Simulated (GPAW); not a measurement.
# CsBr: near-edge structure at the Br K edge

CsBr in the cubic space group Pm3̄m; a = 4.286 Å. The absorbing Br atom has eight Cs at 3.71 Å and six Br at 4.29 Å as nearest neighbours. GPAW gave the spectrum, with LDA and dipole transitions into the empty bands. One of the 8 atoms of the repeated cell carries a full core hole. The lines are broadened by a Gaussian of 2.52 eV full width that widens to 3.5 eV at 25 eV.

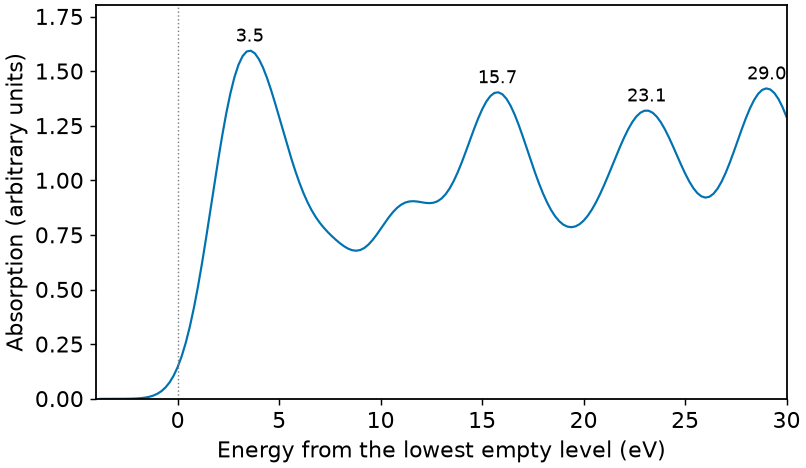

## Exercises

1. At what energy does the curve first reach half of its greatest height?
2. At what energy does the absorption peak in the range shown?

## Answers

1. At about 1.5 eV.
2. 3.5 eV above the lowest empty level.

The cell is small for a core hole: its images are 7.4 Å away.

Unless a measurement is named, the values are calculated.

What the underlying runs cost (GPAW, LDA, CsBr, cutoff 430 eV), all on 4 MPI ranks of Arm Neoverse V2, shared host:

| run | atoms | k-mesh | spectrum's k-mesh | empty bands | core hole | wall time |
| --- | --- | --- | --- | --- | --- | --- |
| SCF | 2 | 6×6×6 | – | – | – | 3.3 s |
| core-level spectrum | 8 | 3×3×3 | 3×3×3 | 190 | FCH | 75 s |
